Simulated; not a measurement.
**Ac2O3 (P-3m1): the host for defect calculations**

Aim: the runs on the perfect crystal Ac2O3 (P-3m1) that a defect calculation needs first.

Main program and level: unnamed code; plane-wave PAW DFT, r2SCAN; relaxation of the defect-free supercell from random displacements, a test of the host's stability.

### 1. The structure

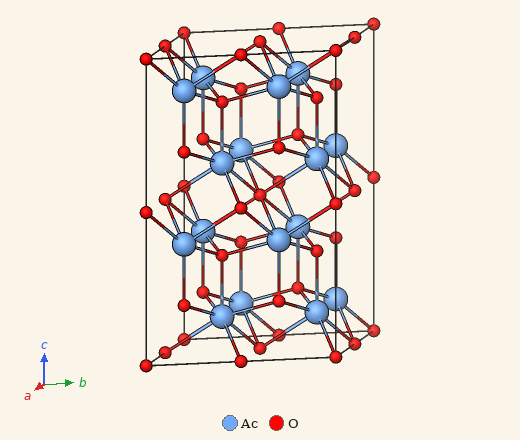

The cell as given, slightly off an axis (actinium blue, oxygen red). Bonds to atoms that aren't drawn are left out. Some periodic images of atoms are drawn too.

### 2. Defect free supercell relaxed from displaced atoms

The input displaces the atoms at random before the relaxation, so that it can leave a symmetric saddle if there is one.

Contents of pristine.rattled/input.yaml:

```yaml
crystal:
  lattice:
    - [8.1902645659, 0.0, 0.0]
    - [-4.0951322829, 7.0929771778, 0.0]
    - [0.0, 0.0, 12.631083201]
  atoms:
    - { symbol: Ac, position: [0.3333333334, 0.1666666666, 0.3773330889] }
    - { symbol: Ac, position: [0.1666666666, 0.3333333334, 0.1226669111] }
    - { symbol: O, position: [0.3333333334, 0.1666666666, 0.1777453311] }
    - { symbol: O, position: [0.1666666666, 0.3333333334, 0.3222546689] }
    - { symbol: O, position: [0.0, 0.0, 0.0] }
    - { symbol: Ac, position: [0.3333333334, 0.1666666666, 0.8773330889] }
    - { symbol: Ac, position: [0.1666666666, 0.3333333334, 0.6226669111] }
    - { symbol: O, position: [0.3333333334, 0.1666666666, 0.6777453311] }
    - { symbol: O, position: [0.1666666666, 0.3333333334, 0.8222546689] }
    - { symbol: O, position: [0.0, 0.0, 0.5] }
    - { symbol: Ac, position: [0.3333333334, 0.6666666666, 0.3773330889] }
    - { symbol: Ac, position: [0.1666666666, 0.8333333333, 0.1226669111] }
    - { symbol: O, position: [0.3333333334, 0.6666666666, 0.1777453311] }
    - { symbol: O, position: [0.1666666666, 0.8333333333, 0.3222546689] }
    - { symbol: O, position: [0.0, 0.5, 0.0] }
    - { symbol: Ac, position: [0.3333333334, 0.6666666666, 0.8773330889] }
    - { symbol: Ac, position: [0.1666666666, 0.8333333333, 0.6226669111] }
    - { symbol: O, position: [0.3333333334, 0.6666666666, 0.6777453311] }
    - { symbol: O, position: [0.1666666666, 0.8333333333, 0.8222546689] }
    - { symbol: O, position: [0.0, 0.5, 0.5] }
    - { symbol: Ac, position: [0.8333333333, 0.1666666666, 0.3773330889] }
    - { symbol: Ac, position: [0.6666666666, 0.3333333334, 0.1226669111] }
    - { symbol: O, position: [0.8333333333, 0.1666666666, 0.1777453311] }
    - { symbol: O, position: [0.6666666666, 0.3333333334, 0.3222546689] }
    - { symbol: O, position: [0.5, 0.0, 0.0] }
    - { symbol: Ac, position: [0.8333333333, 0.1666666666, 0.8773330889] }
    - { symbol: Ac, position: [0.6666666666, 0.3333333334, 0.6226669111] }
    - { symbol: O, position: [0.8333333333, 0.1666666666, 0.6777453311] }
    - { symbol: O, position: [0.6666666666, 0.3333333334, 0.8222546689] }
    - { symbol: O, position: [0.5, 0.0, 0.5] }
    - { symbol: Ac, position: [0.8333333333, 0.6666666666, 0.3773330889] }
    - { symbol: Ac, position: [0.6666666666, 0.8333333333, 0.1226669111] }
    - { symbol: O, position: [0.8333333333, 0.6666666666, 0.1777453311] }
    - { symbol: O, position: [0.6666666666, 0.8333333333, 0.3222546689] }
    - { symbol: O, position: [0.5, 0.5, 0.0] }
    - { symbol: Ac, position: [0.8333333333, 0.6666666666, 0.8773330889] }
    - { symbol: Ac, position: [0.6666666666, 0.8333333333, 0.6226669111] }
    - { symbol: O, position: [0.8333333333, 0.6666666666, 0.6777453311] }
    - { symbol: O, position: [0.6666666666, 0.8333333333, 0.8222546689] }
    - { symbol: O, position: [0.5, 0.5, 0.5] }
basis:
  ecutwfc: 500
  xc_grid: 2
hamiltonian:
  xc: r2scan
kpoints:
  mp_grid: { grid: [1, 1, 1], shift: [0.25, 0.25, 0.25] }
scf:
  occupations: { method: fermi_dirac, width: 0.01 }
  max_iter: 80
output:
  forces: true
relax:
  f_tol: 0.01
  max_steps: 120
  random_displacement: { amplitude: 0.08, seed: 3277 }
checkpoint:
  write: "../pristine.rattled.run"
  compress: false
  write_wavefunctions: false
  write_every: 100000
```

The run is started by

```bash
$ dft run input.yaml --threads 4 --pin off --max-ram 7536MiB --backend cpu --events-out ev --progress --plain --runs-dir out
```

Numbers of over 12 decimals in the logs are rounded to 6 here.

The log of the run:

```text
[... repeated set-up lines and file paths are left out, and long positions are rounded to six places ...]
Warning: basis.ecutwfc = 500 eV is below the records' recommended 590 eV, and the density's cutoff is lower with it unless basis.ecutrho_ratio is high enough to keep the records' density cutoff: compare with a run at a higher cutoff
Engine: dft, aarch64-unknown-linux-gnu
Pseudopotentials: kind: paw
Pseudopotential: Ac, paw, valence charge 21, recommended cutoff 590 eV (normal), Ac.paw
Pseudopotential: O, paw, valence charge 6, recommended cutoff 500 eV (meta_gga), O.paw
Functional definition: r2SCAN
  parameter k0 = 0.174
  parameter k1 = 0.065
  parameter a1 = 4.9479
  exchange = r2scan_x(k0 = k0, k1 = k1, a1 = a1)
  correlation = r2scan_c
Crystal: 40 atoms, lattice volume = 733.782 Å³
Basis set: ecut = 500 eV, 18653 PW (Γ), exchange–correlation on 144×144×216 points (8 copies of the dense FFT grid, shifted against one another)
Bands: 288, of which v1, the nominal top of the filled ones, is band 240 counted from 1 (239 counted from 0)
Symmetry: 1 space group operations
k-points: 1
Non-local potential: Ac, projectors of the file, l = 0: 3, l = 1: 3, l = 2: 3, l = 3: 3
Non-local potential: O, projectors of the file, l = 0: 2, l = 1: 2, l = 2: 1
PAW form: soft (Blöchl's): semilocal exchange-correlation on the pseudo side does not see the compensation charge
PAW frozen core: Ac, regenerated for the run's functional (the file was generated under x = pbe(κ = 0.804, μ = 0.219515), c = pbe(β = 0.066725))
PAW frozen core: O, regenerated for the run's functional (the file was generated under x = pbe(κ = 0.804, μ = 0.219515), c = pbe(β = 0.066725))
PAW one-centre angular grid: Ac, 590 points (default); XC on 224 Gauss nodes
PAW one-centre angular grid: O, 302 points (default); XC on 160 Gauss nodes
Initial density: superposition of atomic densities (chi_scale 0.1, normalization cell, long waves kept (reshape's long-wave potential 0.16 eV rms))
Initial wavefunctions: pseudopotential atomic-orbital guess
Functional: x = r2scan, c = r2scan; τ floored in thin density (d = 2e-4 eV/Å³)
SCF iter   1: F=—  HF=-270414.802765 eV  |F-HF|=—  |Δ(HF+E_count)|=         —  Δρ=7.22e-2  dr2=3.75e1  dr2_τ=6.48e-1  ethr=3.10e-3  ⟨swp⟩=8.0  Hψ=1245  notcnv=0  defer=22
preconditioner: auto → Resta (q_TF=auto, 2.542 Å⁻¹)  ε∞=3.9  [insulator: Δε(μ)=3.469 eV  Ē_g=13.638 eV  σ=0.010 eV  W_gap=1.00  n_scr=196 (ndim 8)  ℏωp=23.3 eV  f_vac=0.000  D(μ)=0.00/eV (n_scr^D=0)  ε∞_Penn≈3.9]
SCF iter   2: F=—  HF=-270410.886448 eV  |F-HF|=—  |Δ(HF+E_count)|=    3.92e0  Δρ=3.07e-2  dr2=1.02e1  dr2_τ=9.95e-1  ethr=3.10e-3  ⟨swp⟩=4.0  Hψ=479  notcnv=0  defer=40
SCF iter   3: F=—  HF=-270410.095898 eV  |F-HF|=—  |Δ(HF+E_count)|=   7.91e-1  Δρ=1.84e-2  dr2=3.06e0  dr2_τ=2.11e-1  ethr=2.13e-3  ⟨swp⟩=3.0  Hψ=388  notcnv=0  defer=30
automatic band count: iteration 3 solves 278 bands in place of 288: the levels show a gap, and the empty bands left out lie too high to hold charge; the band table lists the bands solved (type scf.n_extra_bands for more)
SCF iter   4: F=—  HF=-270410.347791 eV  |F-HF|=—  |Δ(HF+E_count)|=   2.52e-1  Δρ=5.56e-3  dr2=2.13e-1  dr2_τ=2.79e-2  ethr=6.38e-4  ⟨swp⟩=4.0  Hψ=482  notcnv=0  defer=30
SCF iter   5: F=—  HF=-270410.362510 eV  |F-HF|=—  |Δ(HF+E_count)|=   1.47e-2  Δρ=2.78e-3  dr2=6.06e-2  dr2_τ=6.90e-3  ethr=4.43e-5  ⟨swp⟩=4.0  Hψ=409  notcnv=0  defer=30
SCF iter   6: F=—  HF=-270410.364777 eV  |F-HF|=—  |Δ(HF+E_count)|=   2.27e-3  Δρ=7.21e-4  dr2=4.53e-3  dr2_τ=2.87e-4  ethr=1.26e-5  ⟨swp⟩=2.0  Hψ=381  notcnv=0  defer=30
SCF iter   7: F=—  HF=-270410.366382 eV  |F-HF|=—  |Δ(HF+E_count)|=   1.60e-3  Δρ=3.06e-4  dr2=6.51e-4  dr2_τ=7.06e-5  ethr=9.43e-7  ⟨swp⟩=2.0  Hψ=384  notcnv=0  defer=30
SCF iter   8: F=—  HF=-270410.367598 eV  |F-HF|=—  |Δ(HF+E_count)|=   1.22e-3  Δρ=1.14e-4  dr2=8.11e-5  dr2_τ=1.21e-5  ethr=1.36e-7  ⟨swp⟩=2.0  Hψ=422  notcnv=0  defer=30
SCF iter   9: F=—  HF=-270410.367608 eV  |F-HF|=—  |Δ(HF+E_count)|=   9.68e-6  Δρ=2.86e-5  dr2=5.23e-6  dr2_τ=5.36e-7  ethr=1.69e-8  ⟨swp⟩=2.0  Hψ=392  notcnv=0  defer=30
SCF iter  10: F=-270410.367608 eV  HF=-270410.367609 eV  |F-HF|=1.08e-6  |Δ(HF+E_count)|=   1.55e-6  Δρ=1.60e-5  dr2=1.62e-6  dr2_τ=2.10e-7  ethr=5.21e-10  ⟨swp⟩=4.0  Hψ=907  notcnv=0
SCF 1 converged in 10 iterations: F = -270410.367608 eV  dr2 = 1.62e-6
  greatest PAW one-centre occupation: 0.994 electrons in one spin orbital (limit 2), on the Ac atom at site 0 (counted from 0), in its partial waves of l = 2
relax step   1: F+E_penalty+E_count = -270410.36760813 eV  Δ(F+E_penalty+E_count) = +0.000e0 eV  max|allowed force component| = 1.886e0 eV/Å  Δτ_max = 0.0000 Å  (10 SCF iters, dr2 threshold 2.50e-6 eV, accepted)
[... the SCF cycles and remarks between the steps are left out from here to the last step ...]
relax step   2: F+E_penalty+E_count = -270410.25140216 eV  Δ(F+E_penalty+E_count) = +1.162e-1 eV  max|allowed force component| = 2.564e0 eV/Å  Δτ_max = 0.1949 Å  (7 SCF iters, dr2 threshold 1.00e-4 eV, rejected (line search))
relax step   3: F+E_penalty+E_count = -270411.53195229 eV  Δ(F+E_penalty+E_count) = -1.164e0 eV  max|allowed force component| = 1.027e-1 eV/Å  Δτ_max = 0.0945 Å  (10 SCF iters, accepted)
relax step   4: F+E_penalty+E_count = -270411.26573001 eV  Δ(F+E_penalty+E_count) = +2.662e-1 eV  max|allowed force component| = 4.919e-1 eV/Å  Δτ_max = 0.1000 Å  (8 SCF iters, dr2 threshold 6.59e-7 eV, rejected (line search))
relax step   5: F+E_penalty+E_count = -270411.54455963 eV  Δ(F+E_penalty+E_count) = -1.261e-2 eV  max|allowed force component| = 1.607e-2 eV/Å  Δτ_max = 0.0192 Å  (9 SCF iters, accepted)
relax step   6: F+E_penalty+E_count = -270411.54455161 eV  Δ(F+E_penalty+E_count) = +8.012e-6 eV  max|allowed force component| = 2.661e-2 eV/Å  Δτ_max = 0.0060 Å  (7 SCF iters, rejected (line search))
SCF iter   1: F=—  HF=-270411.540800 eV  |F-HF|=—  |Δ(HF+E_count)|=         —  Δρ=5.63e-4  dr2=1.99e-3  dr2_τ=2.43e-2  ethr=4.00e-6  ⟨swp⟩=4.0  Hψ=510  notcnv=0  defer=30
automatic band count: iteration 1 solves 278 bands in place of 288: the levels show a gap, and the empty bands left out lie too high to hold charge; the band table lists the bands solved (type scf.n_extra_bands for more)
SCF iter   2: F=—  HF=-270411.543636 eV  |F-HF|=—  |Δ(HF+E_count)|=   2.84e-3  Δρ=2.64e-4  dr2=3.09e-4  dr2_τ=4.18e-5  ethr=4.15e-7  ⟨swp⟩=2.0  Hψ=488  notcnv=0  defer=30
SCF iter   3: F=—  HF=-270411.543565 eV  |F-HF|=—  |Δ(HF+E_count)|=   7.11e-5  Δρ=1.20e-4  dr2=8.06e-5  dr2_τ=1.50e-5  ethr=6.44e-8  ⟨swp⟩=2.0  Hψ=376  notcnv=0  defer=30
SCF iter   4: F=—  HF=-270411.544894 eV  |F-HF|=—  |Δ(HF+E_count)|=   1.33e-3  Δρ=2.86e-5  dr2=4.76e-6  dr2_τ=5.65e-7  ethr=1.68e-8  ⟨swp⟩=2.0  Hψ=376  notcnv=0  defer=30
SCF iter   5: F=—  HF=-270411.544897 eV  |F-HF|=—  |Δ(HF+E_count)|=   3.03e-6  Δρ=8.52e-6  dr2=4.17e-7  dr2_τ=4.39e-8  ethr=9.91e-10  ⟨swp⟩=2.0  Hψ=392  notcnv=0  defer=30
SCF iter   6: F=-270411.544897 eV  HF=-270411.544897 eV  |F-HF|=2.47e-8  |Δ(HF+E_count)|=   1.69e-7  Δρ=2.91e-6  dr2=5.77e-8  dr2_τ=8.11e-9  ethr=2.08e-11  ⟨swp⟩=4.0  Hψ=922  notcnv=0
SCF 7 converged in 6 iterations: F = -270411.544897 eV  dr2 = 5.77e-8
relax step   7: F+E_penalty+E_count = -270411.54489684 eV  Δ(F+E_penalty+E_count) = -3.372e-4 eV  max|allowed force component| = 8.437e-3 eV/Å  Δτ_max = 0.0030 Å  (6 SCF iters, accepted)
iter 1 solved again at ethr=1.21e-11 eV; its pass at ethr=3.10e-3 eV (dr2=5.81e-8 eV) is discarded
SCF iter   1: F=—  HF=-270411.544897 eV  |F-HF|=—  |Δ(HF+E_count)|=         —  Δρ=2.91e-6  dr2=5.75e-8  dr2_τ=8.10e-9  ethr=1.21e-11  ⟨swp⟩=1.0  Hψ=812  notcnv=0  defer=40
SCF iter   2: F=-270411.544897 eV  HF=-270411.544897 eV  |F-HF|=1.98e-9  |Δ(HF+E_count)|=   1.05e-9  Δρ=1.23e-6  dr2=1.07e-8  dr2_τ=1.85e-9  ethr=1.20e-11  ⟨swp⟩=4.0  Hψ=708  notcnv=0
SCF 8 converged in 2 iterations: F = -270411.544897 eV  dr2 = 1.07e-8
SCF converged after 2 iterations
Free energy (F): -270411.544897 eV
Harris-Foulkes:  -270411.544897 eV  (|F-HF|=1.98e-9)
Internal energy: -270411.544897 eV  (E = F + TS)
E sigma→0 (E₀):  -270411.544897 eV
Fermi energy:    13.712731 eV
--- Per-component energies (eV) ---
  E_band       = -9223.978881
  E_kinetic    = 10613.274762
  E_local      = -56289.261660  (includes V_loc(G=0)·N_el)
  E_nonlocal   = 11196.214399
  E_hartree    = 19688.628061
  E_xc         = -11470.138575
  E_vxc        = -6597.312633  (∫ρ·V_xc dr)
  E_paw        = -190602.537440  (= ΣΔE_a)
  E_vpaw       = -7945.825979  (= ΣTr[D̂ρ^β])
  E_aug_tail   = 0.293560  (compensation charges beyond the density's cutoff)
  E_vtau       = 421.382833  (kinetic-family band-sum trace: ∫τ·v_τ [+ j·A + Jᵃ·Aᵃ] dr)
  E_ewald      = -53552.451355
  E_core_change = 4.433350  (= ΣΔE_core)
  E_smearing   = -0.000000  (= −TS)
  E_closure    = -0.000000  (closes the sum)
  Σ components = -270411.544897   (vs F -270411.544897, Δ=0.00e0)
--- Forces (eV/Å), atoms counted from 1 ---
  atom   1  Ac    -0.00025732    -0.00273887    -0.00841151
  atom   2  Ac    -0.00093769    -0.00131751    -0.00612477
  atom   3  O      0.00170431    -0.00181556     0.00562763
  atom   4  O      0.00100100     0.00128561    -0.00066822
  atom   5  O      0.00079523     0.00009739     0.00081677
  atom   6  Ac    -0.00074510     0.00001710     0.00366718
  atom   7  Ac    -0.00046898     0.00261906     0.00767376
  atom   8  O     -0.00436437    -0.00337437    -0.00093629
  atom   9  O     -0.00350392     0.00433356     0.00235055
  atom  10  O      0.00042050     0.00076527    -0.00608296
  atom  11  Ac    -0.00512043     0.00471958    -0.00781174
  atom  12  Ac    -0.00275890     0.00110419    -0.00792715
  atom  13  O      0.00224201     0.00184534    -0.00149228
  atom  14  O      0.00299268    -0.00090047     0.00570044
  atom  15  O     -0.00148468    -0.00240746     0.00016762
  atom  16  Ac     0.00003290    -0.00128436    -0.00271073
  atom  17  Ac     0.00252746    -0.00626950     0.00599074
  atom  18  O      0.00049184     0.00377996     0.00778366
  atom  19  O      0.00259488    -0.00184411     0.00361967
  atom  20  O      0.00411340     0.00197062    -0.00139495
  atom  21  Ac    -0.00338253    -0.00443386    -0.00570730
  atom  22  Ac     0.00043615    -0.00097703    -0.00099672
  atom  23  O      0.00009324    -0.00140715    -0.00032233
  atom  24  O      0.00129172     0.00204359     0.00238649
  atom  25  O      0.00251622     0.00009923    -0.00272428
  atom  26  Ac    -0.00290938     0.00183589     0.00405248
  atom  27  Ac    -0.00336357     0.00261914     0.00702378
  atom  28  O      0.00253291    -0.00200955     0.00032065
  atom  29  O     -0.00153182     0.00072646    -0.00616691
  atom  30  O      0.00046494    -0.00075825    -0.00124873
  atom  31  Ac    -0.00646297     0.00296127    -0.00805576
  atom  32  Ac    -0.00076675    -0.00197603    -0.00382605
  atom  33  O      0.00482230     0.00243558     0.00481503
  atom  34  O      0.00368880    -0.00414996     0.00055584
  atom  35  O     -0.00078652     0.00148955     0.00192027
  atom  36  Ac    -0.00110147     0.00032834     0.00315421
  atom  37  Ac    -0.00004910    -0.00370106     0.00478905
  atom  38  O      0.00447588     0.00288054    -0.00148461
  atom  39  O      0.00314851     0.00050205     0.00413551
  atom  40  O     -0.00201860     0.00059504    -0.00147051
  max |Σ_I F_I| component: 9.88e-4 eV/Å
--- Relaxed structure (7 steps of the walk, 4 accepted, 0 SCFs on fresh bases) ---
  F+E_penalty+E_count = -270411.54489684 eV   max|allowed force component| = 8.437e-3 eV/Å
  atoms:
    - { symbol: Ac, position: [0.334593, 0.165648, 0.377647] }
    - { symbol: Ac, position: [0.166016, 0.334024, 0.122834] }
    - { symbol: O, position: [0.334111, 0.165781, 0.177282] }
    - { symbol: O, position: [0.166252, 0.333729, 0.323165] }
    - { symbol: O, position: [-3.229309035326263e-5, -0.000289, -1.98023565885175e-5] }
    - { symbol: Ac, position: [0.334448, 0.165575, 0.877572] }
    - { symbol: Ac, position: [0.165935, 0.333654, 0.622567] }
    - { symbol: O, position: [0.334374, 0.165848, 0.677386] }
    - { symbol: O, position: [0.166295, 0.333594, 0.822714] }
    - { symbol: O, position: [0.000253, -0.000334, 0.500530] }
    - { symbol: Ac, position: [0.334500, 0.665579, 0.377794] }
    - { symbol: Ac, position: [0.165994, 0.833793, 0.122823] }
    - { symbol: O, position: [0.334100, 0.665660, 0.177717] }
    - { symbol: O, position: [0.166192, 0.833752, 0.322984] }
    - { symbol: O, position: [0.000835, 0.500075, 0.000153] }
    - { symbol: Ac, position: [0.334280, 0.665487, 0.877444] }
    - { symbol: Ac, position: [0.165815, 0.834065, 0.622628] }
    - { symbol: O, position: [0.333917, 0.665547, 0.676928] }
    - { symbol: O, position: [0.166176, 0.833821, 0.822748] }
    - { symbol: O, position: [-0.000552, 0.499474, 0.500014] }
    - { symbol: Ac, position: [0.834432, 0.165784, 0.377668] }
    - { symbol: Ac, position: [0.665887, 0.333859, 0.122624] }
    - { symbol: O, position: [0.834185, 0.165860, 0.177407] }
    - { symbol: O, position: [0.666169, 0.333681, 0.322741] }
    - { symbol: O, position: [0.499856, -0.000719, 0.000341] }
    - { symbol: Ac, position: [0.834599, 0.165451, 0.877523] }
    - { symbol: Ac, position: [0.666084, 0.333891, 0.622718] }
    - { symbol: O, position: [0.834173, 0.165732, 0.677322] }
    - { symbol: O, position: [0.666397, 0.333705, 0.823204] }
    - { symbol: O, position: [0.500254, 9.540304319322375e-5, 0.500105] }
    - { symbol: Ac, position: [0.834378, 0.665385, 0.377632] }
    - { symbol: Ac, position: [0.665867, 0.833970, 0.122835] }
    - { symbol: O, position: [0.833928, 0.665618, 0.177277] }
    - { symbol: O, position: [0.666275, 0.833916, 0.323122] }
    - { symbol: O, position: [0.499934, 0.499845, 6.322209782712059e-5] }
    - { symbol: Ac, position: [0.834402, 0.665683, 0.877563] }
    - { symbol: Ac, position: [0.665967, 0.833929, 0.622595] }
    - { symbol: O, position: [0.833924, 0.665653, 0.677423] }
    - { symbol: O, position: [0.666043, 0.833730, 0.822717] }
    - { symbol: O, position: [0.500440, 0.499518, 0.500010] }
```

It took 6.6 min on 4 threads of Arm Neoverse N1, shared host; peak memory 2.6 GiB.

The steps of the relaxation:

| step | energy less that of the first step (eV) | largest force component (eV/Å) |
| --- | --- | --- |
| 1 | 0.0000 | 1.8857 |
| 2 | 0.1162 | 2.5640 |
| 3 | -1.1643 | 0.1027 |
| 4 | -0.8981 | 0.4919 |
| 5 | -1.1770 | 0.0161 |
| 6 | -1.1769 | 0.0266 |
| 7 | -1.1773 | 0.0084 |

Relaxation steps 2, 4, 6 were tried and not accepted.

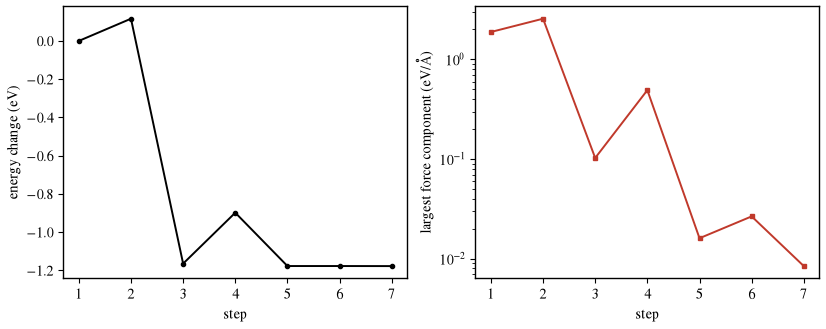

Energy and largest force along the relaxation.

The atoms that moved most (Å, from the sites as typed, ahead of the random displacement, the mean shift of all atoms taken out):

| atom | dx | dy | dz | length |
| --- | --- | --- | --- | --- |
| O18 | 0.007 | -0.006 | -0.012 | 0.015 |
| Ac17 | -0.012 | 0.007 | -0.002 | 0.015 |
| Ac26 | 0.013 | -0.007 | 0.001 | 0.015 |
| O34 | -0.008 | 0.006 | 0.009 | 0.014 |
| Ac31 | 0.011 | -0.007 | 0.002 | 0.014 |
| Ac11 | 0.012 | -0.006 | 0.004 | 0.013 |
| Ac32 | -0.012 | 0.006 | 0.000 | 0.013 |
| Ac1 | 0.012 | -0.005 | 0.002 | 0.013 |

The relaxed structure:

```xyz
40
Lattice="8.1903 0.0000 0.0000 -4.0951 7.0930 0.0000 0.0000 0.0000 12.6311" Properties=species:S:1:pos:R:3 pbc="T T T"
Ac    2.0621    1.1749    4.7701
Ac   -0.0082    2.3692    1.5515
O     2.0576    1.1759    2.2393
O    -0.0050    2.3671    4.0819
O     0.0009   -0.0020   -0.0003
Ac    2.0612    1.1744   11.0847
Ac   -0.0073    2.3666    7.8637
O     2.0594    1.1764    8.5561
O    -0.0041    2.3662   10.3918
O     0.0034   -0.0024    6.3222
Ac    0.0140    4.7209    4.7719
Ac   -2.0550    5.9141    1.5514
O     0.0104    4.7215    2.2448
O    -2.0532    5.9138    4.0796
O    -2.0410    3.5470    0.0019
Ac    0.0126    4.7203   11.0831
Ac   -2.0575    5.9160    7.8645
O     0.0094    4.7207    8.5503
O    -2.0536    5.9143   10.3922
O    -2.0499    3.5428    6.3157
Ac    6.1553    1.1759    4.7704
Ac    4.0866    2.3681    1.5489
O     6.1530    1.1764    2.2408
O     4.0896    2.3668    4.0766
O     4.0969   -0.0051    0.0043
Ac    6.1580    1.1735   11.0841
Ac    4.0881    2.3683    7.8656
O     6.1534    1.1755    8.5553
O     4.0914    2.3670   10.3980
O     4.0968    0.0007    6.3169
Ac    4.1089    4.7196    4.7699
Ac    2.0384    5.9153    1.5515
O     4.1043    4.7212    2.2392
O     2.0420    5.9149    4.0814
O     2.0477    3.5454    0.0008
Ac    4.1079    4.7217   11.0846
Ac    2.0394    5.9150    7.8641
O     4.1041    4.7215    8.5566
O     2.0408    5.9136   10.3918
O     2.0531    3.5431    6.3157
```

The relaxation ends 29 meV an atom lower than the displaced start, with a largest force component of 0.0084 eV/Å.

### 3. Summary of results

* symmetric supercell less the displaced and relaxed one: 0.000 eV

The energy fell by 1.177 eV from the randomly displaced start; against the sites as typed, O18 ends farthest off, by 0.02 Å, once the mean shift is taken out. The displaced cell ends within 0.01 eV of the symmetric one, so no lower structure shows in this supercell. All at zero temperature.

[Logs are printed without paths, hosts, clocks, repeated set-up lines and the standing remarks that a program may print on its own settings, such as how far it seeks lower states.]

[Hosts, paths, dates, database ids (printed as entryN), source tags and the programs' standing remarks are cut or masked in the printed files.]

[Runs of the host that timed out are not shown.]

[For some hosts the program warned that the k-mesh of the response run may be too coarse for force constants and the static dielectric constant; such warnings are not always shown.]
